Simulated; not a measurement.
Geometry relaxation, with input and output: H2O

The run: geometry relaxation of H2O. Method and program: RKS PBE0-D4/def2-TZVP.

Figures and captions count atoms from 1; the log counts them from 0 in places.

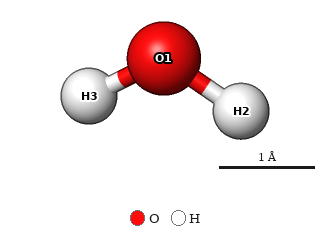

**Figure 1.** The input geometry (ball-and-stick view, seen at an oblique angle; atoms are numbered from 1 in the order of the input). Bond lengths as drawn: H–O 0.97 to 0.98 Å.

Summary

| quantity | value |
| --- | --- |
| outcome | converged |
| total energy | −2078.3373 eV |
| mean-field energy | −2078.3331 eV |
| dispersion energy | −0.0043 eV |
| SCF solution under orbital rotations | stable |
| largest force (length of the vector) at the end | 0.006 eV/Å |
| dipole moment | 2.07 D |
| hardware | 4 threads of Arm Neoverse V1, 23 GiB of memory available, shared host |
| wall time | 0.65 s (CPU time 1.8 s) |
| peak memory | 0.45 GiB |

The input
```yaml
crystal:
  periodic: [false, false, false]
  atoms:
    - {symbol: O, position_ang: [0.816706, -0.644480, 0.814629]}
    - {symbol: H, position_ang: [1.510181, -0.867501, 0.152770]}
    - {symbol: H, position_ang: [0.431838, -1.394814, 1.286296]}
basis:
  gaussian: {orbitals: def2-TZVP}
hamiltonian: {xc: pbe0, dispersion: d4}
relax: {f_tol: 0.005, max_steps: 200}
```

Command:
```bash
dft run in.yaml --threads 4 --pin off --events-out ev --progress --plain --max-ram 9574MiB
```

Log
```
Functional definition: PBE0
  name "PBE0"
  cite "Adamo & Barone, J. Chem. Phys. 110, 6158 (1999) doi:10.1063/1.478522"
  cite "Perdew, Burke & Ernzerhof, Phys. Rev. Lett. 77, 3865 (1996) doi:10.1103/PhysRevLett.77.3865"
  parent pbe
  parameter a = 0.25
  parameter kappa = 0.804
  parameter beta = 0.06672455060314922
  exchange = (1 - a)*pbe_x(kappa = kappa, mu = beta*pi^2/3) + a*exact_x
  correlation = pbe_c(beta = beta)
239 factors; their error is unknown
mean field evaluation 1: about -2074.2885 eV, gradient 5.0e1 eV
mean field evaluation 2: about -2069.2377 eV, gradient 7.3e1 eV
mean field evaluation 4: about -2078.2360 eV, gradient 1.9e-1 eV
mean field evaluation 8: about -2078.2401 eV, gradient 1.3e-3 eV
mean field -2078.24005555 eV, -76.3739133597 hartree, gradient 2.5e-5 eV, S^2 0.000000; 0 other end points of the search recorded, 0 dependent functions left out
the calculation of the forces begins
reference -2078.24006946 eV, -76.3739138709 hartree; 5, 5 occupied and 38, 38 virtual orbitals, 239 factors
relax step   1: F+E_penalty+E_count = -2078.24430449 eV  Δ(F+E_penalty+E_count) = +0.000e0 eV  max|allowed force component| = 1.156e0 eV/Å  Δτ_max = 0.0000 Å  (22 SCF iters, accepted)
these checks for a lower state are left out or cut short: starts, cluster_reference, orbital_swaps, neighbouring_geometries, increment
239 factors; their error is unknown
mean field evaluation 16: about -2078.3116 eV, gradient 2.5e-1 eV
mean field -2078.31168164 eV, -76.3765455701 hartree, gradient 1.1e-5 eV, S^2 0.000000; 0 other end points of the search recorded, 0 dependent functions left out
the calculation of the forces begins
reference -2078.31169541 eV, -76.3765460759 hartree; 5, 5 occupied and 38, 38 virtual orbitals, 239 factors
relax step   2: F+E_penalty+E_count = -2078.31590734 eV  Δ(F+E_penalty+E_count) = -7.160e-2 eV  max|allowed force component| = 5.228e-1 eV/Å  Δτ_max = 0.0380 Å  (26 SCF iters, accepted)
these checks for a lower state are left out or cut short: starts, cluster_reference, orbital_swaps, neighbouring_geometries, increment
239 factors; their error is unknown
mean field -2078.33278633 eV, -76.3773211530 hartree, gradient 1.2e-5 eV, S^2 0.000000; 0 other end points of the search recorded, 0 dependent functions left out
the calculation of the forces begins
reference -2078.33280028 eV, -76.3773216657 hartree; 5, 5 occupied and 38, 38 virtual orbitals, 239 factors
relax step   3: F+E_penalty+E_count = -2078.33703490 eV  Δ(F+E_penalty+E_count) = -2.113e-2 eV  max|allowed force component| = 1.082e-1 eV/Å  Δτ_max = 0.0295 Å  (26 SCF iters, accepted)
these checks for a lower state are left out or cut short: starts, cluster_reference, orbital_swaps, neighbouring_geometries, increment
239 factors; their error is unknown
mean field evaluation 32: about -2078.3330 eV, gradient 2.6e-1 eV
mean field -2078.33307632 eV, -76.3773318101 hartree, gradient 1.2e-5 eV, S^2 0.000000; 0 other end points of the search recorded, 0 dependent functions left out
the calculation of the forces begins
reference -2078.33309033 eV, -76.3773323248 hartree; 5, 5 occupied and 38, 38 virtual orbitals, 239 factors
relax step   4: F+E_penalty+E_count = -2078.33733224 eV  Δ(F+E_penalty+E_count) = -2.973e-4 eV  max|allowed force component| = 4.463e-3 eV/Å  Δτ_max = 0.0034 Å  (27 SCF iters, accepted)
```

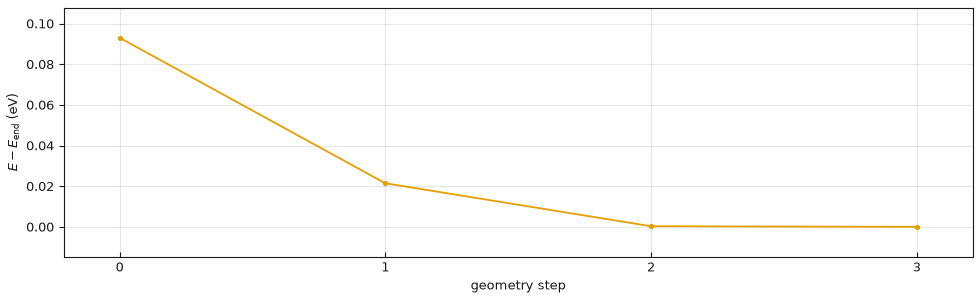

**Figure 2.** Progress of the relaxation, step by step (the first geometry is step 0 here and step 1 in the log).

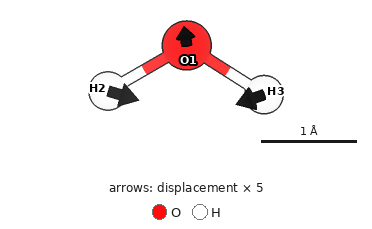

**Figure 3.** The starting structure with the displacements as black arrows, magnified 5 times (ball-and-stick view, seen at a tilt). The two geometries are laid on each other by the best rigid fit. The atom that moves furthest after the best rigid fit is H2 (0.070 Å). Largest moves by element: H 0.070 Å, O 0.044 Å. Among the contacts that change: O1–H2 0.984 → 0.960 Å, O1–H3 0.966 → 0.960 Å. Among the angles that change: H2–O1–H3 115.7° → 105.0°. Over 3 geometry steps the energy falls by 0.093 eV. Largest force component: 1.2 eV/Å at the start, 0.0045 eV/Å at the end. (Atoms are counted from 1 in the order of the input.)

```
239 factors; their error is unknown
mean field -2078.33307632 eV, -76.3773318101 hartree, gradient 1.2e-5 eV, S^2 0.000000; 1 other end points of the search recorded, 0 dependent functions left out
the calculation of the forces begins
reference -2078.33309033 eV, -76.3773323248 hartree; 5, 5 occupied and 38, 38 virtual orbitals, 239 factors
Total energy: -2078.33734625 eV, -76.3774887270 hartree
Atom 0 at     0.808358    -0.601900     0.817834 Å, force     0.004443     0.000432    -0.004463 eV/Å
Atom 1 at     1.471961    -0.907231     0.195457 Å, force    -0.002650     0.002107     0.002379 eV/Å
Atom 2 at     0.478406    -1.397664     1.240404 Å, force    -0.001793    -0.002539     0.002083 eV/Å
Dipole moment:     0.123006    -0.405990    -0.073656 e Å
```

Trajectory as extended XYZ (Å, eV, eV/Å), 4 frames, from step=1 to step=4
```
3
Properties=species:S:1:pos:R:3:forces:R:3 step=1 energy=-2078.24430
O     0.8167   -0.6445    0.8146    0.4193   0.4368  -0.4684
H     1.5102   -0.8675    0.1528   -1.1149  -0.4093   1.1557
H     0.4318   -1.3948    1.2863    0.6956  -0.0274  -0.6873
3
Properties=species:S:1:pos:R:3:forces:R:3 step=2 energy=-2078.31591
O     0.8150   -0.6268    0.8143   -0.0280   0.5228  -0.0346
H     1.4878   -0.8860    0.1772   -0.2600  -0.3308   0.2977
H     0.4560   -1.3940    1.2622    0.2881  -0.1921  -0.2631
3
Properties=species:S:1:pos:R:3:forces:R:3 step=3 energy=-2078.33704
O     0.8095   -0.6049    0.8171   -0.0562   0.1082   0.0429
H     1.4729   -0.9049    0.1943    0.0369  -0.0626  -0.0291
H     0.4763   -1.3970    1.2424    0.0193  -0.0455  -0.0138
3
Properties=species:S:1:pos:R:3:forces:R:3 step=4 energy=-2078.33733
O     0.8084   -0.6019    0.8178    0.0044   0.0004  -0.0045
H     1.4720   -0.9072    0.1955   -0.0027   0.0021   0.0024
H     0.4784   -1.3977    1.2404   -0.0018  -0.0025   0.0021
```
